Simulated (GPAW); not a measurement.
**How the form of the self-energy moves the gap of BN (P6_3/mmc)**

How much does the gap of BN (P6_3/mmc) depend on the approximation to the self-energy?

Main program and level: GPAW 26.7.0; PBE and many-body steps on it, plane waves.

The database entry behind the starting cell differs from later determinations by our own check (about 0.3 % short, minor phase), so it need not match the best structure at ambient conditions.

## (1) Starting point

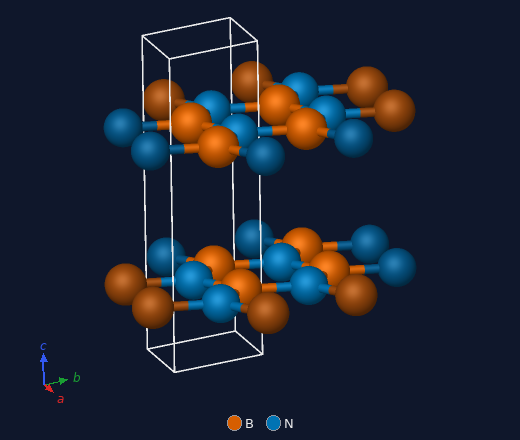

The starting structure, seen slightly off an axis (boron orange, nitrogen blue). 2×2×1 cells are drawn. Some periodic images of atoms are drawn too.

Coordinates:

```xyz
4
Lattice="2.4982 0.0000 0.0000 -1.2491 2.1635 0.0000 0.0000 0.0000 6.6357" Properties=species:S:1:pos:R:3 pbc="T T T"
B     0.0000    1.4424    1.6589
B     1.2491    0.7212    4.9768
N     0.0000    1.4424    4.9768
N     1.2491    0.7212    1.6589
```

The cell and positions come from the Crystallography Open Database and are kept as given unless a step says otherwise.

## (2) Empty states on the mesh, 6×6×4 mesh, 159 bands

This step: GPAW 26.7.0; DFT, PBE, plane waves, PAW.

The sums over transitions need many empty states on a uniform mesh; this step solves for them.

run.py reads:

```python
import json
import numpy as np
from gpaw.mpi import world
from gpaw import GPAW

calc = GPAW('gs.gpw').fixed_density(kpts={'size': (6, 6, 4), 'gamma': True},
    parallel={'domain': 1, 'band': 1},
    txt='nscf.txt')
calc.diagonalize_full_hamiltonian(nbands=159)
calc.write('full.gpw', mode='all')
res = {}
kpts = calc.get_ibz_k_points()
res['kpts'] = kpts
res['eigenvalues'] = [calc.get_eigenvalues(kpt=k) for k in range(len(kpts))]
res['n_electrons'] = calc.get_number_of_electrons()

if world.rank == 0:
    with open('result.json', 'w') as f:
        json.dump(res, f, default=lambda x: x.tolist())
```

Command:

```bash
> mpirun -n 4 gpaw python run.py
```

Numbers of over 12 decimals in the logs are rounded to 6 here.

Output:

```text
Diagonalizing LCAO Hamiltonian
Converting LCAO to pw mode
convergence criteria:
- Maximum integral of absolute [eigenst]ate change: 4e-08 eV^2 / valence electron
maximum number of iterations: 100

SCF iterations
|iter     |     time |      energy | eigst |  dens |
|iter:   1|  |             | +1.30 |       |
|iter:   2|  |             | -0.12 |       |
|iter:   3|  |             | -1.07 |       |
[...]
|iter:   8|  |             | -4.52 |       |
|iter:   9|  |             | -6.78 |       |
|iter:  10|  |             | -7.74c|       |
SCF steps: 10
  __  _  _
 | _ |_)|_||  |
 |__||  | ||/\| - 26.7.0

Input parameters:
  mode=PW(ecut=600.0),
  convergence={'density': 1e-06, 'bands': -3},
  gpts=array([15, 15, 40]),
  kpts=MonkhorstPack(size=(6, 6, 4), gamma=True),
  maxiter=100,
  nbands=16,
  occupations=Occupations(name='fermi-dirac', width=0.001, fixmagmom=False),
  parallel={'domain': 1, 'band': 1},
  xc=XC(name='PBE')
Matrix size: 1190x1190
# Writing to full.gpw (mode='all')
  [... matrices ...]

timing:  # [seconds]
  Total: 13.222  # ━━━━━━━━━━━━━━━━━━━━━━━━━━━━━━━━━━━━━━━━━━━━━━━━━━━━━━━━━━
```

The job ended after 18 s (4 MPI ranks of Arm Neoverse V1, shared host; peak memory 1.3 GiB).

This step gave:

```yaml
gap: 4.281 eV
k_of_the_valence_top: 0.3333, 0.3333, 0.5
k_of_the_conduction_bottom: 0.5, 0.5, 0
least_direct_gap: 4.654 eV
k_points_computed: 24
lowest_point_of_the_top_converged_band_above_the_valence_top: 135.9289 eV
```

On this mesh the gap is 4.281 eV.

## (3) G0W0, Godby-Needs plasmon pole

G0W0 replaces the xc potential by the self-energy, built once from these orbitals. Only a window of levels is corrected, while the sums run over the empty bands that the input names.

This step: G0W0 with a vertex from the rALDA kernel on PBE, plane waves, PAW.

run.py reads:

```python
import json
import numpy as np
from gpaw.mpi import world
from gpaw.response.g0w0 import G0W0

gw = G0W0('full.gpw',
    filename='gw',
    kpts=[0, 16, 21],
    bands=(6, 10),
    ecut=150,
    nbands=149,
    integrate_gamma='WS',
    ppa=True,
    xc='rALDA',
    fxc_mode=None,
    fxc_modes=['GWP', 'GWS', 'GWG'],
    do_GW_too=True)
gw.calculate()
res = {mode: {k: v for k, v in r.items() if k != 'sigma_eskwn'}
       for mode, r in gw.all_results.items()}

if world.rank == 0:
    with open('result.json', 'w') as f:
        json.dump(res, f, default=lambda x: x.tolist())
```

Command:

```bash
> mpirun -n 4 gpaw python run.py
```

Output:

```text
Using integrator: PointIntegrator
FrequencyGridDescriptor(from 0.000+0.000j to 0.000+27.211j eV, 2 points)
Nonperiodic BCs:  [False False False]
Using integrator: PointIntegrator
FrequencyGridDescriptor(from 0.000+0.000j to 0.000+27.211j eV, 2 points)
Nonperiodic BCs:  [False False False]
  ___  _ _ _
 |   || | | |
 | | || | | |
 |__ ||_____|
 |___|

BZ k-points: Symmetries present (total): 12

  [... matrices ...]
144 k-points: 6 x 6 x 4 Monkhorst-Pack grid + [1/12,1/12,1/8]
24 k-points in the irreducible part of the Brillouin zone
       k-points in crystal coordinates                weights
   0:     0.00000000    0.00000000    0.00000000          1/144
   1:     0.00000000    0.00000000    0.25000000          2/144
   2:     0.00000000    0.00000000    0.50000000          1/144
   3:     0.16666667    0.00000000   -0.25000000          6/144
   4:     0.16666667    0.00000000    0.00000000          6/144
   5:     0.16666667    0.00000000    0.25000000          6/144
   6:     0.16666667    0.00000000    0.50000000          6/144
   7:     0.33333333   -0.16666667    0.00000000          6/144
   8:     0.33333333   -0.16666667    0.25000000         12/144
   9:     0.33333333   -0.16666667    0.50000000          6/144
          ...
  23:     0.50000000    0.50000000    0.50000000          3/144

Distributing spins, k-points and bands (1 x 3 x 4) over 4 processes
Number of blocks: 1

Quasi particle states:
k-points (IBZ indices): [0, 16, 21]
Band range: (6, 10)
  [... matrices ...]
Computational parameters:
Plane wave cut-off: 150 eV
Number of bands: 149
Coulomb cutoff: None
Broadening: 0.1 eV

fxc modes: GW, GWG, GWP, GWS
Kernel: rALDA
Using Godby-Needs plasmon-pole approximation:
  Fitting energy: i*E0, E0 = 1.000 Hartree
Summing all q:

Calculating screened Coulomb potential
No Coulomb truncation
FrequencyGridDescriptor(from 0.000+0.000j to 0.000+27.211j eV, 2 points)
Removing empty qpoint cache files...

Calculating chi0 body with:
    Ground state adapter containing:
    Number of spins: 1
    Number of kpoints: 144
    Number of irreducible kpoints: 24
    Number of completely occupied states: 8
    Number of partially occupied states: 8
    Occupied states memory: 1.0986328125 M / cpu

    Linear response parametrization:
    q_c: [1.3877787807814457e-17, 1.3877787807814457e-17, 0.0]
    Number of frequency points: 2
    Planewave cutoff: 150.0
    Number of bands: 149
    Number of planewaves: 151
    Broadening (eta): 1e-06
    comm.size: 4
    kncomm.size: 4
    blockcomm.size: 1

    Memory estimate of potentially large arrays:
        chi0_wGG: 0.695831 M / cpu
Integrating chi0 body.

Symmetries of q_c:
    Direct symmetries (Uq -> q): 12
    Indirect symmetries (TUq -> q): 0
In total 12 allowed symmetries.

  [... matrices ...]
24 groups of equivalent kpoints. 83.333333% reduction.

Integral kind: response function
Integrating chi0 head and wings.

Symmetries of q_c:
    Direct symmetries (Uq -> q): 12
    Indirect symmetries (TUq -> q): 0
In total 12 allowed symmetries.

  [... matrices ...]
24 groups of equivalent kpoints. 83.333333% reduction.

Integral kind: response function wings
Calculating rALDA kernel at 150.0 eV cutoff
q point 0 complete
q point 1 complete
q point 2 complete
q point 3 complete
q point 4 complete
q point 5 complete
[...]
q point 9 complete
q point 10 complete
q point 11 complete
[... the further q-points ...]

Results:
f:      Occupation numbers
eps:     KS-eigenvalues [eV]
vxc:     KS vxc [eV]
exx:     Exact exchange [eV]
sigma:   Self-energies [eV]
dsigma:  Self-energy derivatives
Z:       Renormalization factors
qp:      QP-energies [eV]

k-point 0 (0): (0.000, 0.000, 0.000)                GWP
band       f     eps     vxc     exx   sigma  dsigma       Z      qp
                                                                  GWP
   6   1.000   2.803 -19.229 -23.640   3.158  -0.246   0.803   1.797
   7   1.000   2.803 -19.229 -23.640   3.158  -0.246   0.803   1.797
   8   0.000   9.341  -9.160  -4.971  -4.048  -0.182   0.846   9.460
   9   0.000  14.441 -14.371  -7.785  -5.340  -0.256   0.796  15.433
                                                                  GWS
   6   1.000   2.803 -19.229 -23.640   3.237  -0.216   0.822   1.837
   7   1.000   2.803 -19.229 -23.640   3.237  -0.216   0.822   1.837
[...]
GWG
[...]
GW
[...]
k-point 1 (16): (0.333, 0.333, 0.500)                GWP
band       f     eps     vxc     exx   sigma  dsigma       Z      qp
                                                                  GWP
[...]
GWS
[...]
GWG
[...]
GW
[...]
k-point 2 (21): (0.500, 0.500, 0.000)                GWP
band       f     eps     vxc     exx   sigma  dsigma       Z      qp
                                                                  GWP
[...]
GWS
[...]
GWG
[...]
GW
[...]
7   1.000   3.645 -16.958 -20.567   2.443  -0.244   0.804   2.708
   8   0.000   8.363 -10.798  -5.817  -4.132  -0.191   0.840   9.077
   9   0.000   9.741 -13.171  -7.602  -4.323  -0.212   0.825  10.770
```

Wall time 7.6 min (4 MPI ranks); peak memory 3 GiB.

This step gave:

- gap with the vertex in the polarisability: 5.658 eV
- gap with the vertex in the self-energy: 6.214 eV
- gap with the vertex in both: 6.033 eV
- G0W0 gap on the points computed: 5.873 eV
- least direct G0W0 gap on the computed points: 6.369 eV
- Z at the valence top: 0.8059
- Z at the conduction bottom: 0.8398
- starting gap on the mesh: 4.281 eV
- k of the valence top: 0.3333, 0.3333, 0.5
- k of the conduction bottom: 0.5, 0.5, 0

The gap on the mesh goes from 4.28 eV to 5.87 eV, a correction of +1.59 eV.

## (4) G0W0 with rALDA vertex

Changes to run.py since step 3:

```diff
@@ -9,4 +9,4 @@
     bands=(6, 10),
-    ecut=150,
-    nbands=149,
+    ecut=90,
+    nbands=69,
     integrate_gamma='WS',
@@ -14,5 +14,3 @@
     xc='rALDA',
-    fxc_mode=None,
-    fxc_modes=['GWP', 'GWS', 'GWG'],
-    do_GW_too=True)
+    fxc_mode='GWG')
 gw.calculate()
```

Command:

```bash
> mpirun -n 4 gpaw python run.py
```

Output:

```text
Using integrator: PointIntegrator
FrequencyGridDescriptor(from 0.000+0.000j to 0.000+27.211j eV, 2 points)
Nonperiodic BCs:  [False False False]
Using integrator: PointIntegrator
FrequencyGridDescriptor(from 0.000+0.000j to 0.000+27.211j eV, 2 points)
Nonperiodic BCs:  [False False False]
  ___  _ _ _
 |   || | | |
 | | || | | |
 |__ ||_____|
 |___|

BZ k-points: Symmetries present (total): 12

  [... matrices ...]
144 k-points: 6 x 6 x 4 Monkhorst-Pack grid + [1/12,1/12,1/8]
24 k-points in the irreducible part of the Brillouin zone
       k-points in crystal coordinates                weights
   0:     0.00000000    0.00000000    0.00000000          1/144
   1:     0.00000000    0.00000000    0.25000000          2/144
   2:     0.00000000    0.00000000    0.50000000          1/144
[...]
9:     0.33333333   -0.16666667    0.50000000          6/144
          ...
  23:     0.50000000    0.50000000    0.50000000          3/144

Distributing spins, k-points and bands (1 x 3 x 4) over 4 processes
Number of blocks: 1

Quasi particle states:
k-points (IBZ indices): [0, 16, 21]
Band range: (6, 10)
  [... matrices ...]
Computational parameters:
Plane wave cut-off: 90 eV
Number of bands: 69
Coulomb cutoff: None
Broadening: 0.1 eV

fxc modes: GWG
Kernel: rALDA
Using Godby-Needs plasmon-pole approximation:
  Fitting energy: i*E0, E0 = 1.000 Hartree
Summing all q:

Calculating screened Coulomb potential
No Coulomb truncation
FrequencyGridDescriptor(from 0.000+0.000j to 0.000+27.211j eV, 2 points)
Removing empty qpoint cache files...

Calculating chi0 body with:
    Ground state adapter containing:
    Number of spins: 1
    Number of kpoints: 144
    Number of irreducible kpoints: 24
    Number of completely occupied states: 8
[...]
Number of planewaves: 65
    Broadening (eta): 1e-06
    comm.size: 4
    kncomm.size: 4
    blockcomm.size: 1

    Memory estimate of potentially large arrays:
        chi0_wGG: 0.128937 M / cpu
Integrating chi0 body.

Symmetries of q_c:
    Direct symmetries (Uq -> q): 12
    Indirect symmetries (TUq -> q): 0
In total 12 allowed symmetries.

  [... matrices ...]
24 groups of equivalent kpoints. 83.333333% reduction.

Integral kind: response function
Integrating chi0 head and wings.

Symmetries of q_c:
    Direct symmetries (Uq -> q): 12
    Indirect symmetries (TUq -> q): 0
In total 12 allowed symmetries.

  [... matrices ...]
24 groups of equivalent kpoints. 83.333333% reduction.

Integral kind: response function wings
Calculating rALDA kernel at 90.0 eV cutoff
q point 0 complete
q point 1 complete
q point 2 complete
[...]
q point 10 complete
q point 11 complete
[... the further q-points ...]

Results:
f:      Occupation numbers
eps:     KS-eigenvalues [eV]
vxc:     KS vxc [eV]
exx:     Exact exchange [eV]
sigma:   Self-energies [eV]
dsigma:  Self-energy derivatives
Z:       Renormalization factors
qp:      QP-energies [eV]

k-point 0 (0): (0.000, 0.000, 0.000)                GWG
band       f     eps     vxc     exx   sigma  dsigma       Z      qp
                                                                  GWG
   6   1.000   2.803 -19.229 -23.640   3.675  -0.224   0.817   2.201
   7   1.000   2.803 -19.229 -23.640   3.675  -0.224   0.817   2.201
   8   0.000   9.341  -9.160  -4.971  -3.364  -0.154   0.867  10.056
[...]
k-point 1 (16): (0.333, 0.333, 0.500)                GWG
band       f     eps     vxc     exx   sigma  dsigma       Z      qp
                                                                  GWG
[...]
k-point 2 (21): (0.500, 0.500, 0.000)                GWG
band       f     eps     vxc     exx   sigma  dsigma       Z      qp
                                                                  GWG
[...]
8   0.000   8.363 -10.798  -5.817  -3.555  -0.177   0.850   9.575
   9   0.000   9.741 -13.171  -7.602  -3.725  -0.198   0.835  11.281
```

Elapsed: 95 s, on 4 MPI ranks; peak memory 1.6 GiB.

Numbers from this step:

```yaml
quasiparticle_gap_on_the_points_computed: 5.909 eV
least_direct_quasiparticle_gap_on_the_computed_points: 6.407 eV
z_at_the_valence_top: 0.8140
z_at_the_conduction_bottom: 0.8499
starting_gap_on_the_mesh: 4.281 eV
k_of_the_valence_top: 0.3333, 0.3333, 0.5
k_of_the_conduction_bottom: 0.5, 0.5, 0
```

Against G0W0 in GPAW (6×6×4 mesh, 149 bands, screening to 150 eV, Godby-Needs plasmon pole), the gap moves by +0.036 eV.

## (5) Side by side

Times are wall times on 4 MPI ranks of Arm Neoverse V1, shared host, good to a factor of about two.

```tsv
run	mesh	bands	screening cutoff (eV)	DFT gap (eV)	gap on the mesh (eV)	direct (eV)	time
G0W0, Godby-Needs plasmon pole	6×6×4	149	150	4.281	5.873	6.369	7.6 min
G0W0 with rALDA vertex	6×6×4	69	90	4.281	5.909	6.407	95 s
```

## (6) Summary of results

* G0W0, Godby-Needs plasmon pole: 5.873 eV
* G0W0 with rALDA vertex: 5.909 eV
* known limits: not at the basis limit; coarse k mesh

What this shows: G0W0 with rALDA vertex: +0.036 eV against G0W0, Godby-Needs plasmon pole, at other bands or cutoff, so not like for like. With the rALDA kernel as a vertex the gap is 5.66 eV (in the polarisability), 6.21 eV (in the self-energy) and 6.03 eV (in both), against 5.87 eV without. Bands and cutoff are finite, so the gap is not at the basis limit. The miss can reach some tenths of an eV and take either sign; the mesh is an error of its own. These stock PAW sets were not made for GW. In the G0W0 runs levels were corrected at 3 k points alone, so a gap called «on the mesh» is the least over those, and an edge elsewhere would be missed. The 6×6×4 mesh is coarse for this cell, which bears on the long-range parts of exchange and screening.

[Paths, hosts, dates, memory and timing lines, banners, echoed tables and standing remarks are left out of the program output.]

[Logs are printed without paths, hosts, clocks, repeated set-up lines and the standing remarks that a program may print on its own settings, such as how far it seeks lower states.]

[Runs of the session that timed out or met a known fault of the program may be left out.]

[Hosts, paths, dates, database ids (printed as entryN), source tags and the programs' standing remarks are cut or masked in the printed files.]
